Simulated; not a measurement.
**Cs₂ScAuI₆: densities and their changes**

Space group Fm-3m. The cell comes from a database of computed structures, not from a measurement.

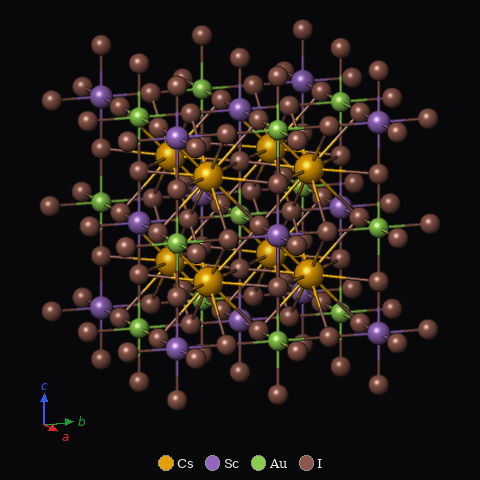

The conventional cell.

```
CELL_PARAMETERS angstrom
11.91810 0.00000 0.00000
0.00000 11.91810 0.00000
0.00000 0.00000 11.91810
ATOMIC_POSITIONS crystal
Cs 0.75000 0.25000 0.25000
Cs 0.25000 0.75000 0.25000
Cs 0.25000 0.25000 0.75000
Cs 0.75000 0.75000 0.75000
Cs 0.25000 0.25000 0.25000
Cs 0.75000 0.75000 0.25000
Cs 0.75000 0.25000 0.75000
Cs 0.25000 0.75000 0.75000
Sc 0.00000 0.00000 0.00000
Sc 0.50000 0.50000 0.00000
Sc 0.50000 0.00000 0.50000
Sc 0.00000 0.50000 0.50000
Au 0.50000 0.00000 0.00000
Au 0.00000 0.50000 0.00000
Au 0.00000 0.00000 0.50000
Au 0.50000 0.50000 0.50000
I 0.24505 0.00000 0.00000
I 0.74505 0.50000 0.00000
I 0.74505 0.00000 0.50000
I 0.24505 0.50000 0.50000
I 0.00000 0.00000 0.24505
I 0.50000 0.50000 0.24505
I 0.50000 0.00000 0.74505
I 0.00000 0.50000 0.74505
I 0.75495 0.00000 0.00000
I 0.25495 0.50000 0.00000
I 0.25495 0.00000 0.50000
I 0.75495 0.50000 0.50000
I 0.00000 0.24505 0.00000
I 0.50000 0.74505 0.00000
I 0.50000 0.24505 0.50000
I 0.00000 0.74505 0.50000
I 0.50000 0.25495 0.00000
I 0.00000 0.75495 0.00000
I 0.00000 0.25495 0.50000
I 0.50000 0.75495 0.50000
I 0.50000 0.00000 0.25495
I 0.00000 0.50000 0.25495
I 0.00000 0.00000 0.75495
I 0.50000 0.50000 0.75495
```

These are results of an electronic-structure code, DFT r2SCAN, scalar-relativistic, plane waves, PAW, not measurements.

Core electrons are frozen (PAW), so the maps are meaningful between the atoms, not at the nuclei.

## 1. Bonding charge

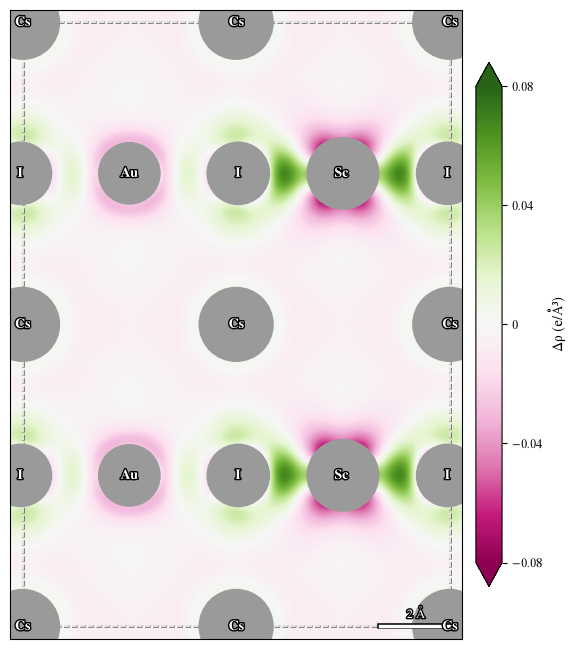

Deformation density (self-consistent density less superposed neutral spherical atoms): a map on the (011) plane of the conventional cell, with grey discs over the atomic cores. Cores are masked to 1.0 Å (Cs), 1.0 Å (Sc), 0.9 Å (Au) and 0.9 Å (I).

Question: Describe the bonding charge.

Answer: I–Sc (2.92 Å): Δρ is +0.06 e/Å³ at the midpoint. Au–I (3.04 Å): Δρ is +0.014 e/Å³ at the midpoint, so little or no bond charge builds up halfway. Over the whole cell, outside the masked cores, the largest gain, 0.07 e/Å³, lies 1.4 Å from an iodine nucleus and 1.6 Å from a scandium one, and the largest loss lies at the edge of the masked core of Sc. In all about 0.16 e an atom is rearranged against the free atoms. Bader charges: Cs +0.86, Sc +1.79, Au +0.21 and I −0.62 e.

## 2. Doping

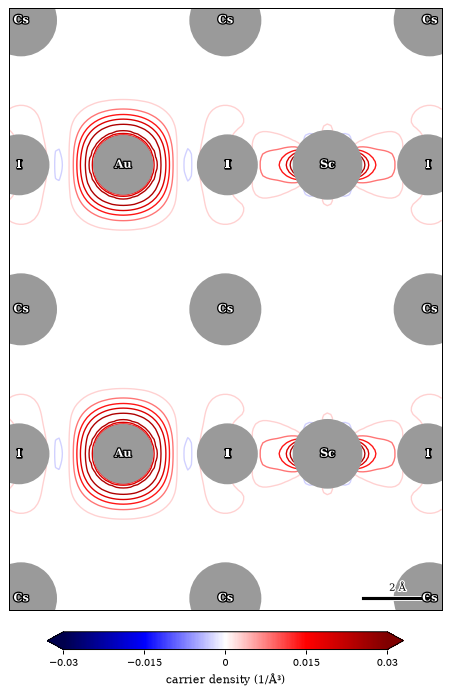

Where the extra electron sits when 1 electron is added to the 10-atom cell of the calculation (uniform compensating background, atoms fixed); the change of density for each carrier, counted positive where the carrier is: a map on the (011) plane of the conventional cell, with grey discs over the atomic cores. Cores are masked to 1.0 Å (Cs), 1.0 Å (Sc), 0.9 Å (Au) and 0.9 Å (I).

Question: Describe the change of density.

Answer: Summed over atomic cells sized by the Bader volumes, the added electron divides as I about 65 %, Au about 20 %, Sc about 10 % and Cs little; the most favoured element is Au, which fills less than 10 % of the volume. Over the whole cell, outside the cores, it is densest at the edge of the masked core of Sc. The counter-flow of charge adds up to under 0.1 e for each carrier. These are shares of the net change, screening included; the states that take the carrier can be more concentrated. This is very heavy doping, far beyond the dilute limit.

## 3. Taking out a sublattice

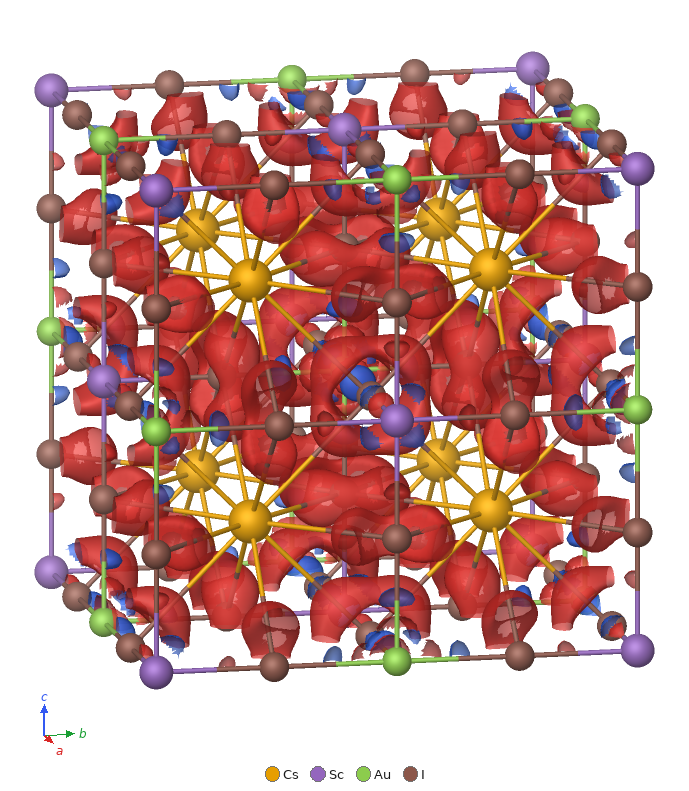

*Density of the crystal less the densities of its Cs sublattice and of the rest (Sc, Au and I), each computed alone with the atoms in place (the rest with spin, the Cs sublattice without): red surfaces at +0.006 and blue ones at −0.006 e/Å³, in the conventional cell seen slightly off an axis (the regions close to the nuclei are left out). Cores are masked to 1.0 Å (Cs), 1.0 Å (Sc), 0.9 Å (Au) and 0.9 Å (I).*

Question: What does the difference density show?

Answer: Over the whole cell, outside the masked cores, the largest gain lies at the edge of the masked core of Au, and the largest loss lies at the edge of the masked core of Au.
About 0.3 e is rearranged for each Cs atom.
By Bader's partition Cs carries +0.86 e, so it gives electrons to the rest.

Question: How much energy binds the Cs sublattice to the rest, with both frozen?

Answer: E(crystal) − E(Cs sublattice) − E(rest) is −4.9 eV for each Cs atom (negative: bound). The references are the frozen sublattices, not the elements, so this isn't a formation energy. A moment in a sublattice run without spin would make it less negative.

Run times: 91 s (base cell), 100 s (electron), 16 min (the rest) and 18 s (sublattice Cs), on 2 threads of Arm Neoverse N1, with other jobs on the host.
